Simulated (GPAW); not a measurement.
# Bands by layer and vacuum level of bilayer T-SnO2, part 3 of 3

How far below the vacuum do the levels of bilayer T-SnO2 lie, and where along the normal do they sit? Spin–orbit coupling is left out of the bands unless a step names it.

GPAW 26.7.0; DFT, LDA, PAW datasets of GPAW, plane waves, scalar-relativistic.

So far, gap on the k-mesh (eV): step 2 (the crystal that the slab is cut from) 1.95.

## 4. Bands by layer

The main run: bands along the zone's path, each state's share in the top and middle regions, the DOS and the planar potential.

run.py

```python
import json
import numpy as np
from ase import Atoms
from ase.parallel import paropen
from gpaw import GPAW, PW, FermiDirac, Mixer, MixerDif, setup_paths

atoms = Atoms(['O', 'Sn', 'O', 'O', 'Sn', 'O'],
              cell=[[3.230576, 0.0, 0.0], [-1.615288, 2.797761, 0.0], [0.0, 0.0, 22.426885]],
              scaled_positions=[[0.666667, 0.333333, 0.662695], [0.0, -0.0, 0.620276], [0.333333, 0.666667, 0.577825], [0.333333, 0.666667, 0.422175], [0.0, -0.0, 0.379724], [0.666667, 0.333333, 0.337305]],
              pbc=(True, True, True))
params = dict(mode=PW(500),
              xc='LDA',
              kpts={'size': (12, 12, 1), 'gamma': True},
              occupations=FermiDirac(0.02),
              nbands=-8,
              maxiter=200,
              txt='gs.txt',
              mixer=Mixer(0.05, 8, 80))
atoms.calc = calc = GPAW(**params)
atoms.get_potential_energy()
ef = calc.get_fermi_level()
nk, ns = len(calc.get_ibz_k_points()), calc.get_number_of_spins()
out = dict(free=atoms.get_potential_energy(force_consistent=True), ef=ef, nel=calc.get_number_of_electrons(), cell=atoms.cell[:], frac=atoms.get_scaled_positions(wrap=False),
           eig=[[calc.get_eigenvalues(k, s) for k in range(nk)] for s in range(ns)], forces=atoms.get_forces(apply_constraint=False))
out['v'] = calc.get_electrostatic_potential().mean(axis=(0, 1))
out['site_potential'] = calc.get_atomic_electrostatic_potentials()
dos = calc.dos(shift_fermi_level=False)
e = ef + np.arange(-30, 12, 0.05)
out['e'], out['dos'] = e - ef, dos.raw_dos(e, width=0.12)
kpts = [[0.333333, 0.333333, 0.0], [0.316667, 0.316667, 0.0], [0.3, 0.3, 0.0], [0.283333, 0.283333, 0.0], ..., [0.35, 0.3, 0.0]]  # list cut here
bands = calc.fixed_density(kpts=kpts, symmetry='off', txt='bands.txt', convergence={'bands': -2})
out['band_e'] = [[bands.get_eigenvalues(k, s) for k in range(len(kpts))] for s in range(ns)]
bands.write('bands.gpw', mode='all')
with paropen('out.json', 'w') as f:
    json.dump(out, f, default=lambda a: a.tolist())
```

The run is started by

```
OMP_NUM_THREADS=1 mpirun -n 4 gpaw python run.py > run.log
```

Numbers of over 12 decimals in the logs are rounded to 6 here.

The log of the run:

```text
__  _  _
 | _ |_)|_||  |
 |__||  | ||/\| - 26.7.0

units:  Angstrom and eV
cores:  4
OpenMP: True

Versions:

Paths:

Git-hashes:

OMP_NUM_THREADS: 1

Environment variables:
  GPAW_CPUPY:          False
  GPAW_DEBUG:          False
  GPAW_MPI_BACKEND:    cgpaw
  GPAW_MPI_OPTIONS:    None
  GPAW_NO_C_EXTENSION: False
  GPAW_NO_GPU_MPI:     False
  GPAW_TRACE:          False
  GPAW_USE_GPUS:       False

Input parameters:
  mode=PW(ecut=500.0),
  kpts=MonkhorstPack(size=(12, 12, 1), gamma=True),
  maxiter=200,
  mixer=Pulay(name='pulay', nmaxold=8, beta=0.05, weight=80, sigma=0.015, g_ss=None),
  nbands=-8,
  occupations=Occupations(name='fermi-dirac', width=0.02, fixmagmom=False),
  xc=XC(name='LDA')

Diagonalizing LCAO Hamiltonian
Converting LCAO to pw mode

            O

       SnO

         O

       Sn
            O

Atoms  # Å, Bohr magnetons
|   | symbol |         x |        y |         z |    initial magnetic moments |
|---|--------|-----------|----------|-----------|-----------------------------|
| 0 |      O |  1.615290 | 0.932586 | 14.862185 | ( 0.0000,  0.0000,  0.0000) |
| 1 |     Sn |  0.000000 | 0.000000 | 13.910859 | ( 0.0000,  0.0000,  0.0000) |
| 2 |      O | -0.000002 | 1.865175 | 12.958815 | ( 0.0000,  0.0000,  0.0000) |
| 3 |      O | -0.000002 | 1.865175 |  9.468070 | ( 0.0000,  0.0000,  0.0000) |
| 4 |     Sn |  0.000000 | 0.000000 |  8.516026 | ( 0.0000,  0.0000,  0.0000) |
| 5 |      O |  1.615290 | 0.932586 |  7.564700 | ( 0.0000,  0.0000,  0.0000) |

Unit cell  # Å
| periodic |         x |        y |         z |   lengths |     angles |
|----------|-----------|----------|-----------|-----------|------------|
|      yes |  3.230576 | 0.000000 |  0.000000 |  3.230576 |  90.000000 |
|      yes | -1.615288 | 2.797761 |  0.000000 |  3.230576 |  90.000000 |
|      yes |  0.000000 | 0.000000 | 22.426885 | 22.426885 | 119.999999 |

Number of symmetries: 2
Symmetry operations  # r_c * U_cc + t_c -> r_c
|   | kind |            matrix            |
|---|------|------------------------------|
| 0 |  E   |  1, 0, 0,  0, 1, 0,  0, 0, 1 |
| 1 |  σ   |  1, 0, 0,  0, 1, 0,  0, 0,-1 |

BZ-sampling:
  Number of BZ points: 144
  Number of IBZ points: 74

  Monkhorst-Pack size: [12, 12, 1]
  Monkhorst-Pack shift: [0.041667, 0.041667, 0.0]

K-points  # in reciprocal-cell coordinates
|     |                                coordinates |     weight |
|-----|--------------------------------------------|------------|
|   0 | ( -0.00000000,  -0.00000000,   0.00000000) | 0.00694444 |
|   1 | ( -0.00000000,   0.08333333,   0.00000000) | 0.01388889 |
|   2 | ( -0.00000000,   0.16666667,   0.00000000) | 0.01388889 |
|   3 | ( -0.00000000,   0.25000000,   0.00000000) | 0.01388889 |
|   4 | ( -0.00000000,   0.33333333,   0.00000000) | 0.01388889 |
|   5 | ( -0.00000000,   0.41666667,   0.00000000) | 0.01388889 |
|   6 | ( -0.00000000,   0.50000000,   0.00000000) | 0.00694444 |
|   7 | (  0.08333333,  -0.41666667,   0.00000000) | 0.01388889 |
|   8 | (  0.08333333,  -0.33333333,   0.00000000) | 0.01388889 |
|   9 | (  0.08333333,  -0.25000000,   0.00000000) | 0.01388889 |
| ... |                                            |            |
|  73 | (  0.50000000,   0.50000000,   0.00000000) | 0.00694444 |

Plane wave coefficients: 5184
Cutoff: 500.0 eV

Spin-components: 1 (collinear spins)
Bands:           34
Projectors:      32
Spin-degeneracy: 2
Datatype:        complex128

  Storage: CPU
  Wave functions: 205_426_368 bytes (51_356_592 per core)
  Projectors: 157_090_752 bytes (39_272_688 per core)

Parallelization:
  kpt:    4
  domain: 1
  band:   1

Density:
  Valence electrons: 52.0
  Components: 1
  Grid points: [ 18  18 120]
  Charge: 0.0  # |e|

Potential:
  Grid points: [ 18  18 120]

species:
  O:
    name:    Oxygen
    Z:       8.0
    valence: 6
    core:    2
    charge:  0.0  # [|e|]
    file:    O.LDA.gz
    compensation charges:
      type: gauss
      rc: 0.21  # [Å]
      lmax: 2
    cutoffs:
      filter: 1.17  # [Å]
      core: 0.83  # [Å]
    projectors
    | kind |    occ | energy [eV] | rcut [Å] |
    |------|--------|-------------|----------|
    |   2s |  2.000 |     -23.752 |    0.688 |
    |   2p |  4.000 |      -9.195 |    0.598 |
    |    s |        |       3.459 |    0.688 |
    |    p |        |      18.016 |    0.598 |
    |    d |        |       0.000 |    0.619 |

    Using partial waves for O as LCAO basis

  Sn:
    name:    Tin
    Z:       50.0
    valence: 14
    core:    36
    charge:  0.0  # [|e|]
    file:    Sn.LDA.gz
    compensation charges:
      type: gauss
      rc: 0.38  # [Å]
      lmax: 2
    cutoffs:
      filter: 2.23  # [Å]
      core: 2.35  # [Å]
    projectors
    | kind |    occ | energy [eV] | rcut [Å] |
    |------|--------|-------------|----------|
    |   5s |  2.000 |     -10.799 |    1.201 |
    |   5p |  2.000 |      -3.869 |    1.270 |
    |   4d | 10.000 |     -25.910 |    1.185 |
    |    s |        |      16.413 |    1.201 |
    |    p |        |      23.342 |    1.270 |
    |    d |        |       1.302 |    1.185 |

    Using partial waves for Sn as LCAO basis

Reference energy: -343842.805895  # eV

eigensolver:
  PPCG
  Converge bands: occupied
  niter=2

density mixing:
  Pulay-Mixer
  Linear mixing parameters: 0.05
  Old densities: 8
  Fourier metric: weight=80, sigma=0.015

occupation numbers:
  Fermi-Dirac:
    width: 0.0200  # eV

poisson solver:
  ecut: 4000.0  # eV

xc functional:
  name: None

Initialization done in: 4.962 s

convergence criteria:
- Maximum [total energy] change in last 3 cyles: 0.0005 eV / valence electron
- Maximum integral of absolute [dens]ity change: 0.0001 electrons / valence electron
- Maximum integral of absolute [eigenst]ate change: 4e-08 eV^2 / valence electron
maximum number of iterations: 200

SCF iterations
|iter     |     time |      energy | eigst |  dens |
|---------|----------|-------------|-------|-------|
|iter:   1|       0s |  -46.064642 | +0.26 |       |
|iter:   2|       4s |  -44.625290 | -1.28 | -0.89 |
|iter:   3|       9s |  -40.857624 | -0.66 | -0.95 |
|iter:   4|      13s |  -40.824440 | -1.60 | -1.36 |
|iter:   5|      17s |  -40.656902 | -2.17 | -1.49 |
|iter:   6|      22s |  -40.657261 | -3.30 | -2.33 |
|iter:   7|      26s |  -40.655361c| -4.58 | -2.55 |
|iter:   8|      30s |  -40.655383c| -4.60 | -2.81 |
|iter:   9|      35s |  -40.655239c| -5.44 | -3.05 |
|iter:  10|      39s |  -40.655248c| -6.39 | -3.37 |
|iter:  11|      43s |  -40.655174c| -5.49 | -3.43 |
|iter:  12|      48s |  -40.655174c| -6.92 | -4.24c|
|iter:  13|      52s |  -40.655175c| -7.53c| -4.28c|

Converged in 13 steps
SCF loop duration: 56.431 s (4.341 s/step)
Energy contributions relative to reference atoms: (reference = -343842.805895)

Energy contributions:
  Kinetic:          47.163123
  Coulomb:         -40.308823
  Zero:             -0.585122
  External:          0.000000
  Xc:              -46.924353
  Entropy:          -0.000000
  Spinorbit:         0.000000
  ----------------------------
  Free energy:     -40.655175
  Extrapolated:    -40.655175

dipole moment: (-10.684014, -18.498434, 0.000038)  # |e|*Ang

Fermi level: -2.352
Eigenvalues  # (at kpt = [-0.000, -0.000, 0.000])
| band index |      eig [eV] | occ [0-2] |
|------------|---------------|-----------|
|          0 |       -23.458 |     2.000 |
|        ... |               |           |
|         18 |        -4.971 |     2.000 |
|         19 |        -4.971 |     2.000 |
|         20 |        -4.482 |     2.000 |
|         21 |        -4.482 |     2.000 |
|         22 |        -4.479 |     2.000 |
|         23 |        -4.476 |     2.000 |
|         24 |        -4.476 |     2.000 |
|         25 |        -4.216 |     2.000 |
|         26 |        -1.242 |     0.000 |
|         27 |        -0.889 |     0.000 |
|         28 |         1.995 |     0.000 |
|         29 |         2.179 |     0.000 |
|         30 |         4.488 |     0.000 |
|         31 |         5.445 |     0.000 |
|         32 |         7.485 |     0.000 |
|         33 |         7.485 |     0.000 |

Gap: 2.283 eV
Transition (v -> c):
  (s=0, k=42, n=25, [0.25, 0.50, 0.00]) -> (s=0, k=0, n=26, [-0.00, -0.00, 0.00])
Direct/indirect transitions are different
Direct gap: 2.974 eV
Transition at: (s=0, k=0, n=25, [-0.00, -0.00, 0.00])

Forces  # eV/Ang
|        x |        y |        z |
|----------|----------|----------|
| -0.00002 |  0.00001 | -0.00529 |  # O    0
|  0.00000 | -0.00000 | -0.00895 |  # Sn   1
|  0.00002 | -0.00001 | -0.00276 |  # O    2
|  0.00002 | -0.00001 |  0.00276 |  # O    3
|  0.00000 | -0.00000 |  0.00895 |  # Sn   4
| -0.00002 |  0.00001 |  0.00529 |  # O    5

Force computation time: 0.426  # s
```

Run time: 2.4 min. Hardware: 4 MPI ranks of AMD EPYC 7R32 (Zen 2), shared host.

Numbers from this step:

| Item | Value |
| --- | --- |
| free energy | -40.66 eV |
| Fermi energy | -2.352 eV |
| gap on the k-mesh | 2.283 eV |
| ionisation potential, upper face | 8.362 eV |
| ionisation potential, lower face | 8.362 eV |

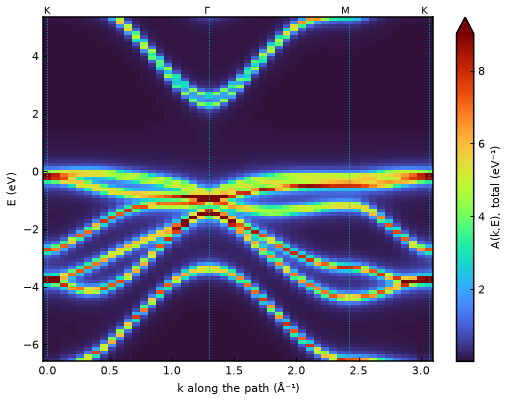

A(k,E), total over k along the path and E. Zero: valence-band maximum.

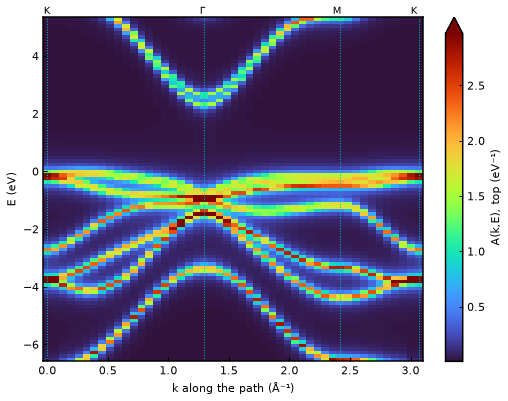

A(k,E), top over k along the path and E. Zero: valence-band maximum.

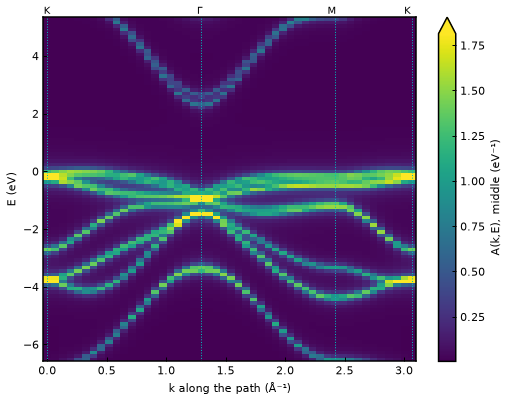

A(k,E), middle over k along the path and E. Zero: valence-band maximum.

Peaks of A(k,E) at the labelled points: for each region the eleven nearest the zero at most, each over 6 % of that point's highest, and the highest may be left out; weight and spread sum the levels within three half widths or 0.3 eV, so near peaks share levels. Peaks of the spectral function, the first 40 of 53 rows:

```
point  weight on  E (eV)  A (1/eV)  weight near the peak  rms spread of levels (eV)
    K      total   -3.77     14.89                     4                      0.022
    K      total   -2.73     7.669                     2                      0.018
    K      total   -0.19     10.57                     4                      0.077
    K        top   -3.77     5.007                 1.356                      0.023
    K        top   -2.73     2.322                 0.605                      0.018
    K        top   -0.19     3.707                  1.31                      0.071
    K     middle   -3.77      2.75                 0.736                      0.021
    K     middle   -2.73     1.434                 0.374                      0.018
    K     middle   -0.27     2.174                 1.034                      0.094
    K     middle   -0.09     2.148                 1.034                      0.094
    Γ      total   -3.41     5.468                     2                      0.057
    Γ      total   -3.33     5.472                     2                      0.057
    Γ      total   -1.45     16.32                     4                      0.007
    Γ      total   -0.95     20.49                     6                      0.098
    Γ      total   -0.71     5.914                     6                      0.098
    Γ      total    2.29     4.153                     1                          0
    Γ      total    2.63     4.195                     1                          0
    Γ        top   -3.41     1.876                 0.693                      0.057
    Γ        top   -3.33      1.91                 0.693                      0.057
    Γ        top   -1.45     5.163                 1.265                      0.007
    Γ        top   -0.95      6.45                 1.928                      0.102
    Γ        top   -0.71     2.024                 1.928                      0.102
    Γ        top    2.29     1.472                 0.354                          0
    Γ        top    2.63      1.55                  0.37                          0
    Γ     middle   -3.41     1.467                 0.524                      0.057
    Γ     middle   -3.33      1.39                 0.524                      0.057
    Γ     middle   -1.45     2.534                 0.616                      0.007
    Γ     middle   -0.95      3.77                  1.16                      0.107
    Γ     middle   -0.71     1.305                  1.16                      0.107
    Γ     middle    2.29     0.703                 0.171                          0
    Γ     middle    2.63     0.548                 0.128                          0
    M      total   -4.37     7.253                     2                      0.025
    M      total   -3.33     7.935                     2                      0.006
    M      total   -1.23     5.392                     2                      0.062
    M      total   -1.13     5.405                     2                      0.062
    M      total   -0.47     9.013                     3                      0.076
    M      total   -0.33     6.541                     4                       0.13
    M      total   -0.17     5.427                     3                      0.124
    M        top   -4.37     2.394                  0.66                      0.025
    M        top   -3.33     2.723                 0.687                      0.006
```

From the valence-band maximum. The planar mean, electrostatic potential by z:

```
z (Å)  planar mean, electrostatic potential (eV)
    0                                       8.36
    2                                       8.36
    4                                       8.36
    6                                       8.25
    8                                      -10.8
   10                                       4.37
   12                                       7.51
   14                                      -19.1
   16                                       7.90
   18                                       8.36
   20                                       8.36
   22                                       8.36
```

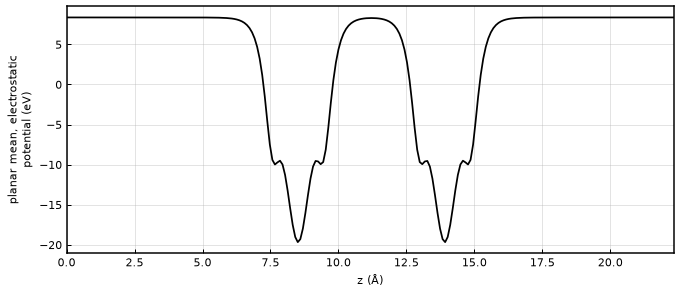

Planar mean, electrostatic potential, plotted against z.

The DOS has structure finer than the step of the table below, so its rows give means over 2 eV, whole bins alone (the curve runs from -21.8 to 7.92 eV). Peaks (eV: height): -19.5: 38.2, -14.9: 7.58, -4.1: 6.99, -1.3: 7.73, -0.2: 11.1.

The DOS by E, zero at the valence-band maximum; means over each step:

```
E (eV)  DOS (states/eV/cell)
   -20                 10.00
   -18                 0.845
   -16                  2.01
   -14                  1.15
   -12                     0
   -10                     0
    -8               0.00215
    -6                  1.53
    -4                  3.25
    -2                  3.21
     0                  4.01
     2                0.0802
     4                 0.593
     6                  1.97
```

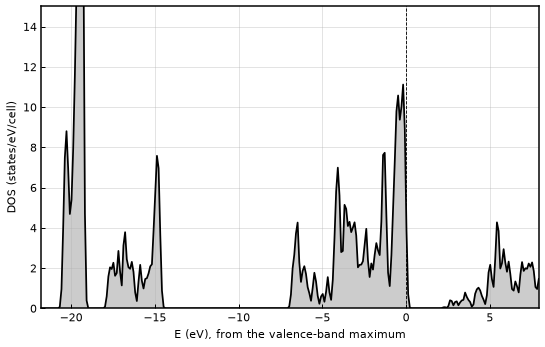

DOS against E. The peaks of deep states run off the scale.

Electrostatic potential energy averaged over the atom's compensation charge by atom:

```
atom  electrostatic potential energy averaged over the atom's compensation charge (eV)
  O1                                                                              -149
 Sn2                                                                              -105
  O3                                                                              -149
  O4                                                                              -149
 Sn5                                                                              -105
  O6                                                                              -149
```

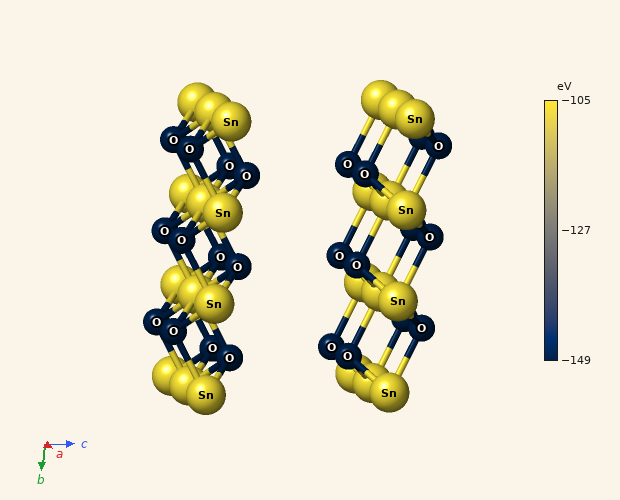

Atoms coloured by electrostatic potential energy averaged over the atom's compensation charge. 2×3×1 cells are drawn. Some periodic images of atoms are drawn too.

States with weight above 0.08 nearest the zero at K of the zone, within the window kept, -6.8 to 5.4 eV (levels that the program groups as degenerate share a row):

```
E (eV)  weight, total  weight, top  weight, middle
 -3.79           1.00         0.40            0.18
 -3.78           1.00         0.27            0.20
 -3.75           1.00         0.28            0.19
 -3.74           1.00         0.41            0.16
 -2.75           1.00         0.30            0.19
 -2.71           1.00         0.30            0.18
 -0.29           1.00         0.28            0.40
 -0.20           1.00         0.38            0.12
 -0.17           1.00         0.38            0.12
 -0.08           1.00         0.28            0.40
```

States with weight above 0.08 nearest the zero at Γ of the zone, within the window kept, -6.8 to 5.4 eV (levels that the program groups as degenerate share a row):

```
E (eV)  weight, total  weight, top  weight, middle
 -3.42           1.00         0.34            0.28
 -3.31           1.00         0.35            0.24
 -1.46           2.00         0.62            0.32
 -1.45           2.00         0.64            0.30
 -0.96           2.00         0.62            0.32
 -0.95           1.00         0.34            0.26
 -0.95           2.00         0.60            0.34
 -0.69           1.00         0.36            0.24
  2.28           1.00         0.35            0.17
  2.64           1.00         0.37            0.13
```

States with weight above 0.08 nearest the zero at M of the zone, within the window kept, -6.8 to 5.4 eV (levels that the program groups as degenerate share a row):

```
E (eV)  weight, total  weight, top  weight, middle
 -4.40           1.00         0.33            0.19
 -4.35           1.00         0.33            0.18
 -3.34           1.00         0.34            0.13
 -3.33           1.00         0.34            0.12
 -1.25           1.00         0.32            0.30
 -1.12           1.00         0.34            0.25
 -0.48           1.00         0.29            0.18
 -0.46           1.00         0.29            0.18
 -0.31           1.00         0.36            0.24
 -0.16           1.00         0.34            0.29
```

The largest force component on a free atom is 0.009 eV/Å, so the atoms are at rest for these settings too.

## 5. Summary of results

```
ionisation potential          : 8.36 eV
electron affinity (Kohn–Sham) : 6.08 eV
```

The valence top of bilayer T-SnO2 lies 8.36 eV below the vacuum and the lowest empty level 6.08 eV. The gap on the path is indirect, from a point between K and Γ to Γ. The scalar-relativistic gap is 0.34 eV wider than in the crystal as given, the usual direction, since the bands that disperse along the stacking narrow in few sheets; relaxation of the sheet may add to it. The structure comes from a computed Materials Project entry, not from a measurement. The in-plane lattice is the parent's, not this functional's own, and band edges are sensitive to such strain. Spin–orbit coupling is left out, which matters for the heavy atoms here. The affinity uses the Kohn–Sham gap, which is too small, so the true affinity is lower and the true ionisation potential usually higher.

[Logs are printed without paths, hosts, clocks, repeated set-up lines and the standing remarks that a program may print on its own settings, such as how far it seeks lower states.]

[Hosts, paths, dates, database ids (printed as entryN), source tags and the programs' standing remarks are cut or masked in the printed files.]

[Maps of the electrostatic potential energy from the unnamed code leave out the sawtooth potential of an applied field or a dipole correction, so their vacuum need not be flat; work functions include it.]
